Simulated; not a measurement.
# Mg: relaxation and set-up runs

Aim: relax Mg, then run the references that a scan would need.

Computed with an electronic-structure code (DFT PBE+D3(BJ), scalar-relativistic, plane waves, PAW, unless a step's input says otherwise).

**Measured values to compare with.**

Magnesium, hexagonal close-packed (P6₃/mmc)

Q: What is the spacing of the hexagonal planes?
A: STEM fringes in the Mg layers of a Mg/Co multilayer give c/2 = 0.26 ± 0.01 nm, matching bulk Mg [3]. This agrees with the hexagonal close-packed structure but is too coarse to test a computed c.

Q: How stiff is it?
A: Nanoindentation of a diamond-polished polycrystal gives a Young modulus of 38 ± 2 GPa [2], below the usual 45 GPa or so.

Q: How well does it conduct?
A: At room temperature, a film on glass has a resistivity of 5.69 ± 0.06 μΩ cm, above the usual 4.4 μΩ cm or so, probably because of surface oxide or impurities [1]. Phonons and defects supply all of this, so a static, perfect crystal would show none.

Q: What do core-level spectra show?
A: XPS of an argon-sputtered film puts Mg 2p at 48.7 eV [6], a doubtful value about 1 eV below the usual one. In ball-milled Mg(B₃H₈)₂–MgH₂, a small, broad X-ray absorption peak near 1300 eV is assigned to metallic Mg at the surface [5].

Q: How does its deposition compare with sodium's?
A: In tetrahydrofuran, cyclic voltammetry places Mg deposition 0.57 V above that of Na [4], which is not a difference of standard potentials.

Sources

[1] "The highly tunable Mg-Ni-H switchable mirror system" (2005, arXiv:cond-mat/0503147)
[2] "Enhancing Magnesium Bioactivity for Biomedical Applications: Effects of Laser Texturing and Sandblasting on Surface Properties" (2024, doi:10.3390/ma17204978)
[3] "Investigation of the thermal stability of Mg/Co periodic multilayers for EUV applications" (2011, arXiv:1112.1292)
[4] "Magnesium-Sodium Hybrid Battery With High Voltage, Capacity and Cyclability" (2018, doi:10.3389/fchem.2018.00611)
[5] "Thermal Conversion of Unsolvated Mg(B3H8)2 to BH4– in the Presence of MgH2" (2021, doi:10.1021/acsaem.1c00159)
[6] "Destabilized Passivation Layer on Magnesium-Based Intermetallics as Potential Anode Active Materials for Magnesium Ion Batteries" (2019, doi:10.3389/fchem.2019.00007)

Compared below:

From “Thermoelastic equation of state and melting of Mg metal at high pressure and high temperature”, 2019, arxiv:1909.00645, for a powder of Mg at 300 K: lattice constant a 3.209 ± 0.002 Å; lattice constant c 5.211 ± 0.003 Å.

The runs below are set against these values where they give the same quantity.

**1. The structure to begin with**

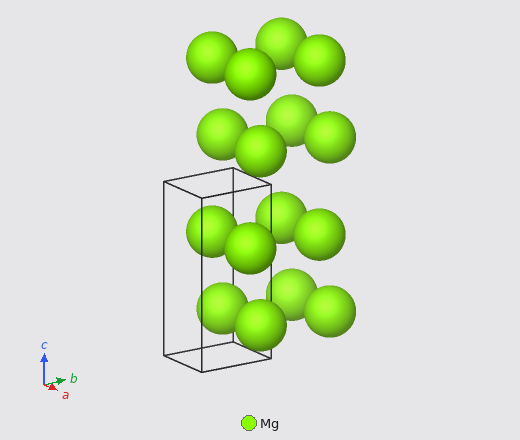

The starting structure, seen slightly off an axis (magnesium green). 2×2×2 cells are drawn.

Structure file:

```cif
data_structure
_symmetry_space_group_name_H-M 'P6_3/mmc'
_symmetry_Int_Tables_number 194
_cell_length_a 3.2093
_cell_length_b 3.2093
_cell_length_c 5.2103
_cell_angle_alpha 90.000
_cell_angle_beta 90.000
_cell_angle_gamma 120.000
_cell_volume 46.47
loop_
_atom_site_label
_atom_site_type_symbol
_atom_site_symmetry_multiplicity
_atom_site_Wyckoff_symbol
_atom_site_fract_x
_atom_site_fract_y
_atom_site_fract_z
_atom_site_occupancy
Mg1 Mg 2 c 0.33333 0.66667 0.25000 1
```

Source of the structure: the Crystallography Open Database.

**2. Probe: one point at the start**

The input, input.yaml:

```yaml
crystal:
  lattice:
    - [3.2092715325, 0.0, 0.0]
    - [-1.6046357662, 2.7793106748, 0.0]
    - [0.0, 0.0, 5.21033]
  atoms:
    - { symbol: Mg, position: [0.3333333333, 0.6666666667, 0.25] }
    - { symbol: Mg, position: [0.6666666667, 0.3333333333, 0.75] }
basis:
  ecutwfc: 420
kpoints:
  mp_grid: { grid: [6, 6, 4] }
hamiltonian:
  xc: pbe
  dispersion: d3bj
scf:
  occupations: { method: gaussian, width: 0.1 }
output:
  forces: true
  stress: true
  eigenvalues: true
```

Command:

```console
$ dft run input.yaml --threads 4 --pin off --max-ram 12288MiB --backend cpu --events-out ev --progress --plain --runs-dir out
```

The program printed, shortened:

```text
[...]
SCF converged after 6 iterations
Free energy (F): -3848.102326 eV
[...]
E sigma→0 (E₀):  -3848.098716 eV
Entropy (-TS):   -0.007220 eV (-3.610 meV/atom)
Fermi energy:    5.415675 eV
[...]
--- Forces (eV/Å), atoms counted from 1 ---
  atom   1  Mg     0.00000000     0.00000000     0.00000000
  atom   2  Mg    -0.00000000    -0.00000000    -0.00000000
[...]
--- Stress (GPa, compression-positive) ---
       -2.354903      -0.000000      -0.000000
       -0.000000      -2.354903       0.000000
       -0.000000       0.000000      -2.277661
  P = ⅓ Tr σ = -2.3292 GPa (-23.292 kbar)
--- Band table (eV; the first three rows and the last of 21) ---
  k-point 0: bands = ["-70.4703", "-70.4675", "-37.2397", "-37.2124", "-37.2124", "-37.2089", "-37.2077", "-37.2077", "-1.3273", "3.8946", "4.3100", "16.4101", "16.4101", "16.5083"]
[...]
```

Wall time 0.61 s (4 threads of Arm Neoverse N1, shared host); peak memory 0.27 GiB.

The probe gives pressure -2.3 GPa, largest force 0.00 eV/Å, gap on this mesh none (metal). The gap decides the next run's mesh: 15×15×8 points.

**3. Full relaxation**

Edit input.yaml of step 2 so:

```diff
@@ -11,3 +11,3 @@
 kpoints:
-  mp_grid: { grid: [6, 6, 4] }
+  mp_grid: { grid: [15, 15, 8] }
 hamiltonian:
@@ -21 +21,6 @@
   eigenvalues: true
+relax:
+  adjacent_minimum: "off"
+  f_tol: 0.005
+  max_steps: 80
+  cell: { stress_tol: 0.05 }
```

Command:

```console
$ dft run input.yaml --threads 4 --pin off --max-ram 12288MiB --backend cpu --events-out ev --progress --plain --runs-dir out
```

The program printed:

```text
Warning: RAYON_NUM_THREADS=4 ignored (pool sized by the plan → 4); use --threads N
Engine: dft, aarch64-unknown-linux-gnu
Pseudopotentials: kind: paw
Pseudopotential: Mg, paw, valence charge 10, recommended cutoff 420 eV (normal), Mg.paw
Functional definition: PBE
  parameter kappa = 0.804
  parameter beta = 0.06672455060314922
  exchange = pbe_x(kappa = kappa, mu = beta*pi^2/3)
  correlation = pbe_c(beta = beta)
Crystal: 2 atoms, lattice volume = 46.474 Å³
Basis set: ecut = 420 eV, 941 PW (Γ), exchange–correlation on 48×48×72 points (8 copies of the dense FFT grid, shifted against one another)
Bands: 14, of which v1, the nominal top of the filled ones, is band 10 counted from 1 (9 counted from 0)
Symmetry: 24 space group operations
Space group: P63/mmc (ITA 194), of the structure as read, at distance tolerance 3.6e-5 Å
k-points: 135 of 1800
Non-local potential: Mg, projectors of the file, l = 0: 3, l = 1: 2, l = 2: 1
PAW form: soft (Blöchl's): semilocal exchange-correlation on the pseudo side does not see the compensation charge
PAW one-centre angular grid: Mg, 110 points (default); XC on 64 Gauss nodes
Initial density: superposition of atomic densities (neutral atoms: chi_scale 0, normalization atom), corrected by the library's trained network
Initial wavefunctions: pseudopotential atomic-orbital guess
Functional: x = pbe(κ = 0.804, μ = 0.2195149727645171), c = pbe(β = 0.06672455060314922)
SCF iter   1: F=—  HF=-3848.166063 eV  |F-HF|=—  |Δ(HF+E_count)|=         —  Δρ=9.02e-4  dr2=4.50e-4  ethr=1.77e-3  ⟨swp⟩=5.0  Hψ=9509  notcnv=0
preconditioner: auto → none  [metal: Δε(μ)=0.044 eV  Ē_g=6.867 eV  σ=0.100 eV  W_gap=0.24  n_scr=8 (ndim 8)  ℏωp=10.9 eV  f_vac=0.000  D(μ)=1.00/eV (n_scr^D=2)  sad-step TF]
SCF iter   2: F=—  HF=-3848.165669 eV  |F-HF|=—  |Δ(HF+E_count)|=   3.94e-4  Δρ=5.91e-4  dr2=1.96e-4  ethr=2.25e-6  ⟨swp⟩=2.0  Hψ=3928  notcnv=0
SCF iter   3: F=—  HF=-3848.165684 eV  |F-HF|=—  |Δ(HF+E_count)|=   1.54e-5  Δρ=2.67e-4  dr2=1.63e-5  ethr=9.82e-7  ⟨swp⟩=2.0  Hψ=3246  notcnv=0
SCF iter   4: F=—  HF=-3848.165695 eV  |F-HF|=—  |Δ(HF+E_count)|=   1.09e-5  Δρ=1.02e-4  dr2=1.99e-6  ethr=8.17e-8  ⟨swp⟩=2.0  Hψ=3009  notcnv=0
iter 5 did not close the SCF: its close was put off for the readings that it lacked (scf_convergence_deferred on its scf_iter line)
SCF iter   5: F=-3848.165693 eV  HF=-3848.165693 eV  |F-HF|=2.23e-8  |Δ(HF+E_count)|=   1.99e-6  Δρ=1.10e-5  dr2=2.11e-8  ethr=9.94e-9  ⟨swp⟩=2.0  Hψ=3126  notcnv=0
SCF iter   6: F=-3848.165693 eV  HF=-3848.165693 eV  |F-HF|=5.71e-9  |Δ(HF+E_count)|=   6.87e-9  Δρ=4.47e-6  dr2=3.54e-9  ethr=1.05e-10  ⟨swp⟩=2.0  Hψ=5964  notcnv=0
SCF 1 converged in 6 iterations: F = -3848.165693 eV  dr2 = 3.54e-9
relax step   1: F+E_penalty+E_count = -3848.16569336 eV  Δ(F+E_penalty+E_count) = +0.000e0 eV  max|allowed force component| = 2.776e-17 eV/Å  Δτ_max = 0.0000 Å  P = -2.378 GPa  Ω = 46.474 Å³  (6 SCF iters, dr2 threshold 1.00e-7 eV, accepted)
Crystal: 2 atoms, lattice volume = 44.013 Å³
Basis set: ecut = 420 eV, 845 PW (Γ), exchange–correlation on 48×48×72 points (8 copies of the dense FFT grid, shifted against one another)
Initial density: handed on by an earlier stage of this run
Initial wavefunctions: those handed on with the density
iter 1 solved again at ethr=5.09e-7 eV; its pass at ethr=3.10e-3 eV (dr2=1.02e-4 eV) is discarded
SCF iter   1: F=—  HF=-3848.189890 eV  |F-HF|=—  |Δ(HF+E_count)|=         —  Δρ=4.47e-4  dr2=1.04e-4  ethr=5.09e-7  ⟨swp⟩=2.3  Hψ=14728  notcnv=0
preconditioner: auto → none  [metal: Δε(μ)=0.020 eV  Ē_g=7.090 eV  σ=0.100 eV  W_gap=0.11  n_scr=8 (ndim 8)  ℏωp=11.2 eV  f_vac=0.000  D(μ)=0.92/eV (n_scr^D=2)]
SCF iter   2: F=—  HF=-3848.189678 eV  |F-HF|=—  |Δ(HF+E_count)|=   2.12e-4  Δρ=2.27e-4  dr2=2.57e-5  ethr=5.09e-7  ⟨swp⟩=1.1  Hψ=1998  notcnv=0
SCF iter   3: F=-3848.189616 eV  HF=-3848.189616 eV  |F-HF|=1.30e-7  |Δ(HF+E_count)|=   6.12e-5  Δρ=1.45e-5  dr2=3.79e-8  ethr=1.00e-9  ⟨swp⟩=4.5  Hψ=10244  notcnv=0
SCF 2 converged in 3 iterations: F = -3848.189616 eV  dr2 = 3.79e-8
relax step   2: F+E_penalty+E_count = -3848.18961628 eV  Δ(F+E_penalty+E_count) = -2.392e-2 eV  max|allowed force component| = 2.660e-17 eV/Å  Δτ_max = 0.0000 Å  P = -0.539 GPa  Ω = 44.013 Å³  energy of the carried Pulay correction = +4.953e-5 eV  (3 SCF iters, dr2 threshold 2.00e-7 eV, accepted)
Crystal: 2 atoms, lattice volume = 43.329 Å³
iter 1 solved again at ethr=8.41e-8 eV; its pass at ethr=3.10e-3 eV (dr2=1.68e-5 eV) is discarded
SCF iter   1: F=—  HF=-3848.190853 eV  |F-HF|=—  |Δ(HF+E_count)|=         —  Δρ=1.60e-4  dr2=1.43e-5  ethr=8.41e-8  ⟨swp⟩=2.9  Hψ=14153  notcnv=0
preconditioner: auto → none  [metal: Δε(μ)=0.009 eV  Ē_g=7.153 eV  σ=0.100 eV  W_gap=0.05  n_scr=8 (ndim 8)  ℏωp=11.3 eV  f_vac=0.000  D(μ)=0.92/eV (n_scr^D=2)]
SCF iter   2: F=—  HF=-3848.190815 eV  |F-HF|=—  |Δ(HF+E_count)|=   3.85e-5  Δρ=7.96e-5  dr2=3.35e-6  ethr=7.15e-8  ⟨swp⟩=1.0  Hψ=1890  notcnv=0
SCF iter   3: F=-3848.190808 eV  HF=-3848.190808 eV  |F-HF|=1.31e-8  |Δ(HF+E_count)|=   6.43e-6  Δρ=5.22e-6  dr2=5.40e-9  ethr=1.00e-9  ⟨swp⟩=4.3  Hψ=9801  notcnv=0
SCF 3 converged in 3 iterations: F = -3848.190808 eV  dr2 = 5.40e-9
relax step   3: F+E_penalty+E_count = -3848.19080848 eV  Δ(F+E_penalty+E_count) = -1.192e-3 eV  max|allowed force component| = 5.782e-17 eV/Å  Δτ_max = 0.0000 Å  P = +0.071 GPa  Ω = 43.329 Å³  energy of the carried Pulay correction = +6.386e-5 eV  (3 SCF iters, dr2 threshold 2.00e-7 eV, accepted)
Crystal: 2 atoms, lattice volume = 43.405 Å³
iter 1 solved again at ethr=3.60e-10 eV; its pass at ethr=3.10e-3 eV (dr2=7.21e-8 eV) is discarded
SCF iter   1: F=—  HF=-3848.190842 eV  |F-HF|=—  |Δ(HF+E_count)|=         —  Δρ=1.53e-5  dr2=9.27e-8  ethr=3.60e-10  ⟨swp⟩=3.1  Hψ=14285  notcnv=0
preconditioner: auto → none  [metal: Δε(μ)=0.008 eV  Ē_g=7.145 eV  σ=0.100 eV  W_gap=0.05  n_scr=8 (ndim 8)  ℏωp=11.3 eV  f_vac=0.000  D(μ)=0.92/eV (n_scr^D=2)]
SCF iter   2: F=—  HF=-3848.190825 eV  |F-HF|=—  |Δ(HF+E_count)|=   1.70e-5  Δρ=6.92e-6  dr2=2.05e-8  ethr=3.60e-10  ⟨swp⟩=2.2  Hψ=3005  notcnv=0
SCF iter   3: F=-3848.190825 eV  HF=-3848.190825 eV  |F-HF|=4.00e-11  |Δ(HF+E_count)|=   5.41e-8  Δρ=3.28e-7  dr2=1.72e-11  ethr=7.75e-11  ⟨swp⟩=4.0  Hψ=5511  notcnv=0
SCF 4 converged in 3 iterations: F = -3848.190825 eV  dr2 = 1.72e-11
relax step   4: F+E_penalty+E_count = -3848.19082474 eV  Δ(F+E_penalty+E_count) = -1.626e-5 eV  max|allowed force component| = 7.864e-17 eV/Å  Δτ_max = 0.0000 Å  P = +0.002 GPa  Ω = 43.405 Å³  energy of the carried Pulay correction = +6.229e-5 eV  (3 SCF iters, dr2 threshold 1.55e-8 eV, accepted)
Initial wavefunctions: pseudopotential atomic-orbital guess (no wavefunctions were taken with the density)
iter 1 solved again at ethr=2.85e-8 eV; its pass at ethr=3.10e-3 eV (dr2=5.70e-6 eV) is discarded
SCF iter   1: F=—  HF=-3848.190766 eV  |F-HF|=—  |Δ(HF+E_count)|=         —  Δρ=2.20e-5  dr2=2.73e-8  ethr=2.85e-8  ⟨swp⟩=3.3  Hψ=14638  notcnv=0
SCF iter   2: F=—  HF=-3848.190748 eV  |F-HF|=—  |Δ(HF+E_count)|=   1.79e-5  Δρ=1.00e-5  dr2=5.32e-9  ethr=1.37e-10  ⟨swp⟩=2.0  Hψ=3260  notcnv=0
SCF iter   3: F=—  HF=-3848.190748 eV  |F-HF|=—  |Δ(HF+E_count)|=   2.47e-8  Δρ=1.58e-6  dr2=1.65e-10  ethr=2.66e-11  ⟨swp⟩=2.0  Hψ=3248  notcnv=0
SCF iter   4: F=-3848.190748 eV  HF=-3848.190748 eV  |F-HF|=9.09e-13  |Δ(HF+E_count)|=  9.48e-10  Δρ=1.10e-7  dr2=1.49e-12  ethr=1.00e-12  ⟨swp⟩=6.3  Hψ=8681  notcnv=0
SCF 5 converged in 4 iterations: F = -3848.190748 eV  dr2 = 1.49e-12
relax step   5: F+E_penalty+E_count = -3848.19074772 eV  Δ(F+E_penalty+E_count) = +7.702e-5 eV  max|allowed force component| = 6.708e-17 eV/Å  Δτ_max = 0.0000 Å  P = +0.003 GPa  Ω = 43.405 Å³  stress off target by 7.99e-3 GPa  SCF on the basis re-selected at this cell (its energy is not comparable with the rows above)  (4 SCF iters)
basis re-selected at this cell: Δ(F+E_penalty+E_count) = +7.702e-5 eV, ΔP = +0.002 GPa vs the last step (what re-selecting the basis moved, of the pressure what is left beyond the Pulay correction that the steps carried, after the strain that the cell walked since its last selection, with what the two solves' SCF thresholds leave and, on support functions, any second-order correction that the steps lacked; it is no measure of the basis error at this ecutwfc). This SCF's stress stands 7.99e-3 GPa from its target on what of the cell is left free (relax.cell.stress_tol is 5.00e-2 GPa) and its largest allowed force component is 6.71e-17 eV/Å (relax.f_tol is 5.00e-3 eV/Å): within both
SCF converged after 4 iterations
Free energy (F): -3848.190748 eV
Harris-Foulkes:  -3848.190748 eV  (|F-HF|=9.09e-13)
Internal energy: -3848.186161 eV  (E = F + TS)
E sigma→0 (E₀):  -3848.188454 eV
Entropy (-TS):   -0.004587 eV (-2.293 meV/atom)
Fermi energy:    6.123215 eV
--- Per-component energies (eV) ---
  E_band       = -704.526590
  E_kinetic    = 150.424233
  E_local      = -3196.368548  (includes V_loc(G=0)·N_el)
  E_nonlocal   = 191.350258
  E_hartree    = 1139.910503
  E_xc         = -57.291340
  E_vxc        = -73.928412  (∫ρ·V_xc dr)
  E_paw        = -584.719207  (= ΣΔE_a)
  E_vpaw       = -55.825072  (= ΣTr[D̂ρ^β])
  E_aug_tail   = -0.000006  (compensation charges beyond the density's cutoff)
  E_ewald      = -1490.892180
  E_disp       = -0.599874  (pairwise vdW)
  E_smearing   = -0.004587  (= −TS)
  E_closure    = 0.000000  (closes the sum)
  Σ components = -3848.190748   (vs F -3848.190748, Δ=0.00e0)
--- Forces (eV/Å), atoms counted from 1 ---
  atom   1  Mg     0.00000000     0.00000000     0.00000000
  atom   2  Mg     0.00000000    -0.00000000    -0.00000000
  max |Σ_I F_I| component: 2.54e-17 eV/Å
--- Stress (GPa, compression-positive) ---
        0.007993      -0.000000      -0.000000
        0.000000       0.007993       0.000000
       -0.000000       0.000000      -0.005686
  P = ⅓ Tr σ = 0.0034 GPa (0.034 kbar)
--- Band table (eV; the first three rows and the last of 135) ---
  k-point 0: bands = ["-69.7939", "-69.7897", "-36.5688", "-36.5330", "-36.5330", "-36.5267", "-36.5265", "-36.5265", "-1.0521", "4.4273", "5.0108", "17.2406", "17.2406", "17.4465"]
  k-point 1: bands = ["-69.7937", "-69.7899", "-36.5672", "-36.5327", "-36.5327", "-36.5284", "-36.5267", "-36.5267", "-0.9592", "3.3678", "6.2280", "17.3113", "17.3113", "17.5042"]
  k-point 2: bands = ["-69.7933", "-69.7903", "-36.5627", "-36.5329", "-36.5320", "-36.5320", "-36.5274", "-36.5274", "-0.6811", "2.2240", "7.8447", "15.6701", "17.5142", "17.5142"]
  k-point 134: bands = ["-69.7892", "-69.7892", "-36.5592", "-36.5592", "-36.5494", "-36.5494", "-36.5342", "-36.5342", "6.2804", "6.2804", "6.7576", "6.7576", "7.7792", "7.7792"]
--- Relaxed structure (4 steps of the walk, 4 accepted, 1 SCFs on fresh bases) ---
  F+E_penalty+E_count = -3848.19074772 eV   max|allowed force component| = 6.708e-17 eV/Å   (the final SCF, on the basis selected at the relaxed cell)
  cell:  # Å, volume = 43.4049 Å³
    - [3.1507531230981822, -2.834115188421412e-11, -2.9249836744802487e-18]
    - [-1.575376561524547, 2.728632245670355, 1.4624918372173456e-18]
    - [-4.7487817824961864e-18, 1.2652813496618855e-32, 5.0486967114754435]
  atoms:
    - { symbol: Mg, position: [0.33333333333333326, 0.6666666666666665, 0.24999999999999997] }
    - { symbol: Mg, position: [0.6666666666666666, 0.33333333333333326, 0.7499999999999999] }
```

Run time: 8.8 s. Hardware: 4 threads of Arm Neoverse N1, shared host; peak memory 0.38 GiB.

Relaxation path:

```
step  E - E(step 1) (eV/cell)  largest force component (eV/Å)  pressure (GPa)  volume (Å³)
   1                   0.0000                          0.0000           -2.38        46.47
   2                  -0.0239                          0.0000           -0.54        44.01
   3                  -0.0251                          0.0000            0.07        43.33
   4                  -0.0251                          0.0000            0.00        43.40
   5                  -0.0251                          0.0000            0.00        43.40
```

Step 1 is the start. Step 5 repeats the geometry before it on a plane-wave basis chosen anew for that cell, so its energy need not be comparable with the rows above.

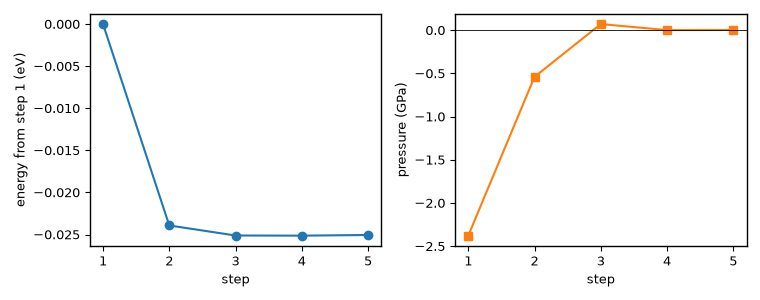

Energy and pressure along the relaxation.

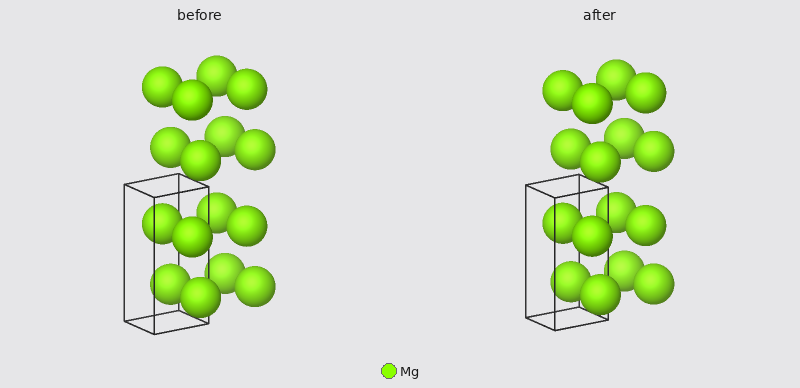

The structure before (left) and after (right) the relaxation, drawn at the same scale.

|  | before | after | change |
| --- | --- | --- | --- |
| a (Å) | 3.209 | 3.151 | -1.8 % |
| b (Å) | 3.209 | 3.151 | -1.8 % |
| c (Å) | 5.210 | 5.049 | -3.1 % |
| volume (Å³/atom) | 23.24 | 21.70 | -6.6 % |
| shortest distance (Å) | 3.197 | 3.111 | -2.7 % |
| space group (0.01 Å) | P6_3/mmc | P6_3/mmc | same |

The run keeps the 24 symmetry operations of the start, so it could not have lowered the symmetry.

**4. Clean slab, lower half held**

The input, input.yaml:

```yaml
crystal:
  lattice:
    - [3.1507531231, 0.0, 0.0]
    - [-1.5753765615, 2.7286322457, 0.0]
    - [0.0, 0.0, 21.5730450672]
  atoms:
    - { symbol: Mg, position: [0.6666666667, 0.3333333333, 0.3244789958] }
    - { symbol: Mg, position: [0.3333333333, 0.6666666667, 0.4414929986] }
    - { symbol: Mg, position: [0.6666666667, 0.3333333333, 0.5585070014] }
    - { symbol: Mg, position: [0.3333333333, 0.6666666667, 0.6755210042] }
basis:
  ecutwfc: 420
kpoints:
  mp_grid: { grid: [9, 9, 1] }
hamiltonian:
  xc: pbe
  dispersion: d3bj
scf:
  occupations: { method: gaussian, width: 0.1 }
output:
  forces: true
  eigenvalues: true
relax:
  adjacent_minimum: "off"
  f_tol: 0.03
  max_steps: 50
  constraints: [{ sites: [0, 1] }]
efield:
  axis: 3
  dipole_correction: true
  ramp_width: 0.04
```

Command:

```console
$ dft run input.yaml --threads 4 --pin off --max-ram 12288MiB --backend cpu --events-out ev --progress --plain --runs-dir out
```

The program printed, shortened:

```text
Warning: RAYON_NUM_THREADS=4 ignored (pool sized by the plan → 4); use --threads N
[...]
Pseudopotentials: kind: paw
Pseudopotential: Mg, paw, valence charge 10, recommended cutoff 420 eV (normal), Mg.paw
Functional definition: PBE
[...]
Crystal: 4 atoms, lattice volume = 185.469 Å³
Basis set: ecut = 420 eV, 3613 PW (Γ), exchange–correlation on 48×48×300 points (8 copies of the dense FFT grid, shifted against one another)
Bands: 24, of which v1, the nominal top of the filled ones, is band 20 counted from 1 (19 counted from 0)
Symmetry: 6 space group operations
k-points: 12 of 81 (time reversal used)
[...]
SCF iter   1: F=—  HF=-7695.480300 eV  |F-HF|=—  |Δ(HF+E_count)|=         —  Δρ=1.21e-3  dr2=3.43e-2  ethr=1.77e-3  p=0.000 e·Å  D=1.20e-13 V/Å  ΔV_dip=-0.00 eV  dr2_dipole=1.48e-9  V_vac-E_F(+/−)=3.90/3.90 eV  ⟨swp⟩=7.7  Hψ=1539  notcnv=0
[...]
Work function:   Φ+ = 3.8254 eV   Φ− = 3.8317 eV
Levels:          The Fermi level and band energies are counted from a zero that moves with the ramp; work functions are not
[...]
--- Forces (eV/Å), atoms counted from 1 ---
  atom   1  Mg     0.00000000    -0.00000000    -0.11208015
  atom   2  Mg    -0.00000000     0.00000000     0.09833915
  atom   3  Mg     0.00000000    -0.00000000    -0.00764926
  atom   4  Mg    -0.00000000     0.00000000     0.02140346
[...]
--- Band table (eV; the first three rows and the last of 12) ---
[... band rows left out ...]
[...]
--- Relaxed structure (3 steps of the walk, 3 accepted, 0 SCFs on fresh bases) ---
  F+E_penalty+E_count = -7695.48227722 eV   max|allowed force component| = 2.140e-2 eV/Å
  atoms:
    - { symbol: Mg, position: [0.6666666666666665, 0.3333333333333333, 0.3244789958] }
    - { symbol: Mg, position: [0.33333333333333337, 0.6666666666666666, 0.4414929986] }
    - { symbol: Mg, position: [0.6666666666666665, 0.3333333333333333, 0.5571506434972547] }
    - { symbol: Mg, position: [0.33333333333333337, 0.6666666666666666, 0.6771599940279186] }
```

Wall time 5.6 s (4 threads of Arm Neoverse N1, shared host); peak memory 0.43 GiB.

Step by step:

| step | E - E(step 1) (eV/cell) | largest force component (eV/Å) |
| --- | --- | --- |
| 1 | 0.0000 | 0.1597 |
| 2 | -0.0049 | 0.0214 |
| 3 | -0.0049 | 0.0214 |

Step 1 is the start.

The cell repeats along c, and a dipole correction in the vacuum removes the field between the copies.

Atoms 1, 2, counted from 1, stay fixed.

This gives work function 3.83 eV.

(Part 1 of 2 ends here.)
